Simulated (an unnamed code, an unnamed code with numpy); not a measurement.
# MgI2: band edges against volume, part 4 of 4

How does the volume move the gap of MgI2?

unnamed code; DFT LDA, scalar-relativistic, plane waves, PAW.

So far, gap (eV): step 5 (curvature at the band edges, V/V0 1.06) 3.48; step 8 (V/V0 1.03) 3.46; step 11 (V/V0 0.97) 3.38; step 14 (V/V0 0.94) 3.29; step 17 (V/V0 0.9) 3.19.

The database entry behind the starting cell has ideal inner coordinates that were not refined, so it need not match the best structure at ambient conditions.

### Step 19. Band mesh and path, band mesh 12×12×8, V/V0 0.85

input.yaml

```yaml
crystal:
  lattice:
    - [3.9724544628, 0.0, 0.0]
    - [-1.9862272314, 3.4402464802, 0.0]
    - [0.0, 0.0, 6.3517028211]
  atoms:
    - { symbol: Mg, position: [0.0, 0.0, 0.0] }
    - { symbol: I, position: [0.3333333333, 0.6666666667, 0.2607100504] }
    - { symbol: I, position: [0.6666666667, 0.3333333333, 0.7392899496] }
kpoints:
  mp_grid: { grid: [6, 6, 4] }
  band_path:
    path:
      - [[0.0, 0.0, 0.0], [0.5, 0.0, 0.0], [0.33333333, 0.33333333, 0.0], [0.0, 0.0, 0.0], [0.0, 0.0, 0.5], [0.5, 0.0, 0.5], [0.33333333, 0.33333333, 0.5], [0.0, 0.0, 0.5]]
      - [[0.5, 0.0, 0.5], [0.5, 0.0, 0.0]]
      - [[0.33333333, 0.33333333, 0.5], [0.33333333, 0.33333333, 0.0]]
    npoints: 8
hamiltonian:
  xc: lda
scf:
  occupations: { method: gaussian, width: 0.01 }
  n_extra_bands: 9
output:
  eigenvalues: true
  boltztrap: { nscf_kmesh: [12, 12, 8] }
checkpoint:
  read: start.run
  write: ck
  compress: false
  write_wavefunctions: false
  write_every: 100000
```

Run with:

```console
dft run input.yaml --threads 4 --pin off --max-ram 8192MiB --backend cpu --events-out ev --progress --plain --runs-dir out
```

Numbers of over 12 decimals in the logs are rounded to 6 here.

The log of the run:

```text
[...]
Crystal: 3 atoms, lattice volume = 86.804 Å³
Basis set: ecut = 420 eV, 1725 PW (Γ)
Bands: 31, of which v1, the nominal top of the filled ones, is band 22 counted from 1 (21 counted from 0)
Symmetry: 12 space group operations
[...]
k-points: 24 of 144
[...]
--- Band table (eV; the first three rows and the last of 24) ---
  k-point 0: bands = [... 18 lower, 6.2714, 6.8401, 6.8401, 7.0639, 10.7935, 11.4873, 13.6994, 13.6994, ... 5 higher]
  k-point 1: bands = [... 18 lower, 6.3512, 6.3512, 6.7557, 6.7557, 11.4315, 11.6405, 13.4976, 13.4976, ... 5 higher]
  k-point 2: bands = [... 18 lower, 6.5245, 6.5245, 6.5776, 6.5776, 11.7343, 11.9298, 13.3534, 13.3534, ... 5 higher]
  k-point 23: bands = [... 18 lower, 3.2918, 3.8737, 6.2836, 6.2836, 11.9755, 12.2155, 12.2155, 13.7387, ... 5 higher]
[key lines of the parts left out:]
SCF converged after 3 iterations
Free energy (F): -16616.463415 eV
Fermi energy:    8.649919 eV
```

Elapsed: 3.8 s, on 4 threads of Arm Neoverse V2, shared host; peak memory 0.48 GiB; 14 s of CPU time.

Electronic bands along the path, in eV, zero at the Fermi level of the run; v1 is the highest filled band, c1 the lowest empty one:

| point | v4 | v3 | v2 | v1 | c1 | c2 | c3 | c4 |
| --- | --- | --- | --- | --- | --- | --- | --- | --- |
| Γ | -2.38 | -1.81 | -1.81 | -1.59 | 2.14 | 2.84 | 5.05 | 5.05 |
| M | -4.44 | -3.53 | -3.19 | -2.29 | 1.76 | 3.19 | 3.38 | 4.89 |
| K | -4.59 | -4.07 | -3.70 | -3.70 | 1.59 | 5.79 | 5.79 | 6.00 |
| Γ | -2.38 | -1.81 | -1.81 | -1.59 | 2.14 | 2.84 | 5.05 | 5.05 |
| A | -2.12 | -2.12 | -2.07 | -2.07 | 3.08 | 3.28 | 4.70 | 4.70 |
| L | -3.11 | -3.04 | -2.90 | -2.87 | 1.69 | 2.98 | 3.55 | 3.86 |
| H | -5.36 | -4.78 | -2.37 | -2.37 | 3.33 | 3.57 | 3.57 | 5.09 |
| A | -2.12 | -2.12 | -2.07 | -2.07 | 3.08 | 3.28 | 4.70 | 4.70 |
| jump to L | -3.11 | -3.04 | -2.90 | -2.87 | 1.69 | 2.98 | 3.55 | 3.86 |
| M | -4.44 | -3.53 | -3.19 | -2.29 | 1.76 | 3.19 | 3.38 | 4.89 |
| jump to H | -5.36 | -4.78 | -2.37 | -2.37 | 3.33 | 3.57 | 3.57 | 5.09 |
| K | -4.59 | -4.07 | -3.70 | -3.70 | 1.59 | 5.79 | 5.79 | 6.00 |

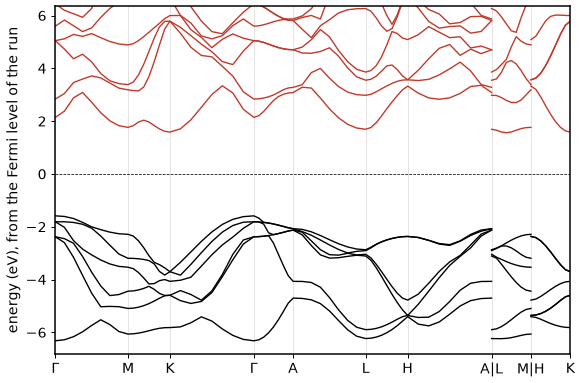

Electronic bands along the path; lines of filled and empty bands in two colours.

The path shows an indirect gap of 3.15 eV (valence top at Γ, conduction bottom between L and M). The least direct gap is 3.73 eV.

### Step 20. Effective masses, V/V0 0.85

input.yaml, the sections that differ from step 19:

```yaml
kpoints:
  mp_grid: { grid: [6, 6, 4] }
output:
  eigenvalues: true
  eigenstates:
    kpoints:
      - [0.0, 0.447703699, 0.319493499]
      - [0.005057886, 0.445174756, 0.319493499]
      - [0.0, 0.452083956, 0.319493499]
      - [0.0, 0.447703699, 0.327580739]
      - [0.003576466, 0.449012776, 0.319493499]
      - [0.003576466, 0.442818156, 0.319493499]
      - [0.003576466, 0.445915466, 0.325212041]
      - [0.003576466, 0.445915466, 0.313774958]
      [... 204 more points cut here ...]
# crystal, hamiltonian, scf, checkpoint: as in step 19
```

The log of the run:

```text
[...]
Crystal: 3 atoms, lattice volume = 86.804 Å³
Basis set: ecut = 420 eV, 1725 PW (Γ)
Bands: 31, of which v1, the nominal top of the filled ones, is band 22 counted from 1 (21 counted from 0)
Symmetry: 12 space group operations
[...]
k-points: 24 of 144
[...]
--- Band table (eV; the first three rows and the last of 24) ---
  k-point 0: bands = [... 18 lower, 6.2714, 6.8401, 6.8401, 7.0639, 10.7935, 11.4873, 13.6994, 13.6994, ... 5 higher]
  k-point 1: bands = [... 18 lower, 6.3512, 6.3512, 6.7557, 6.7557, 11.4315, 11.6405, 13.4976, 13.4976, ... 5 higher]
  k-point 2: bands = [... 18 lower, 6.5245, 6.5245, 6.5776, 6.5776, 11.7343, 11.9298, 13.3534, 13.3534, ... 5 higher]
  k-point 23: bands = [... 18 lower, 3.2918, 3.8737, 6.2836, 6.2836, 11.9755, 12.2155, 12.2155, 13.7387, ... 5 higher]
[key lines of the parts left out:]
SCF converged after 3 iterations
Free energy (F): -16616.463415 eV
Fermi energy:    8.649919 eV
```

It took 4.5 s on 4 threads; peak memory 0.57 GiB; 17 s of CPU time.

At V/V0 = 0.85 the gap is 3.09 eV, from Γ to k = (0, 0.45, 0.32), against 3.19 eV (Γ to k = (0, 0.45, 0.32)) at 0.9.

### Step 21. The series

This step: DFT LDA, scalar-relativistic, plane waves, PAW (unnamed code with numpy post-processing).

Series, by row:

| V/V0 | pressure (GPa) | gap (eV) | VBM | CBM | electron conductivity mass (m_e) | hole conductivity mass (m_e) |
| --- | --- | --- | --- | --- | --- | --- |
| 1.03 | -0.82 | 3.459 | Γ | general | 0.494 | 2.15 |
| 1.06 | -0.8 | 3.475 | Γ | general | 0.515 | 2.13 |
| 0.97 | -0.42 | 3.38 | Γ | general | 0.445 | 0.586 |
| 0.94 | 0.06 | 3.288 | Γ | general | 0.422 | 0.526 |
| 0.9 | 1.03 | 3.188 | Γ | general | 0.391 | 0.48 |
| 0.85 | 2.9 | 3.093 | Γ | general | 0.36 | 0.449 |

Gap against pressure:

| pressure (GPa) | gap (eV) |
| --- | --- |
| -0.82 | 3.46 |
| -0.80 | 3.48 |
| -0.42 | 3.38 |
| 0.06 | 3.29 |
| 1.03 | 3.19 |
| 2.90 | 3.09 |

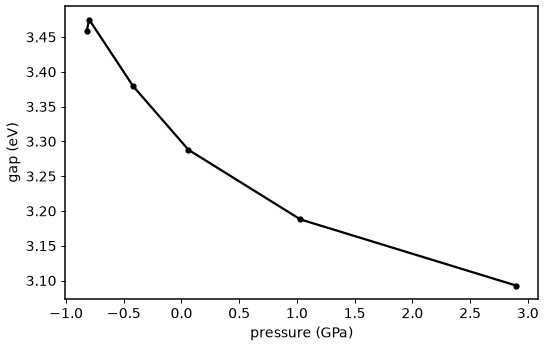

Gap, plotted against pressure.

### Step 22. Results

- V/V0, first and last: 1.03 and 0.85
- pressure (GPa), first and last: -0.82 and 2.9
- gap (eV), first and last: 3.459 and 3.093
- electron conductivity mass (m_e), first and last: 0.494 and 0.36
- hole conductivity mass (m_e), first and last: 2.15 and 0.449

**Reading.** A parabola through the 4 points from -0.8 to 0.1 GPa with the conduction minimum at a point off the standard path gives a gap of 3.30 eV and a slope of -182 meV/GPa at zero pressure. A real crystal may change phase within this range. Semilocal functionals usually give gaps that are too small, and light masses that are too light along with them. Spin–orbit coupling is left out, which can shift and split bands of the heavier elements. If the crystal is layered, the relaxed spacing and all that follows from it lack the dispersion forces that bind the layers.

[Launcher and loader lines and one remark on files are left out of these logs.]

[Logs are printed without paths, hosts, clocks, repeated set-up lines and the standing remarks that a program may print on its own settings, such as how far it seeks lower states.]

[Hosts, paths, dates, database ids (printed as entryN), source tags and the programs' standing remarks are cut or masked in the printed files.]
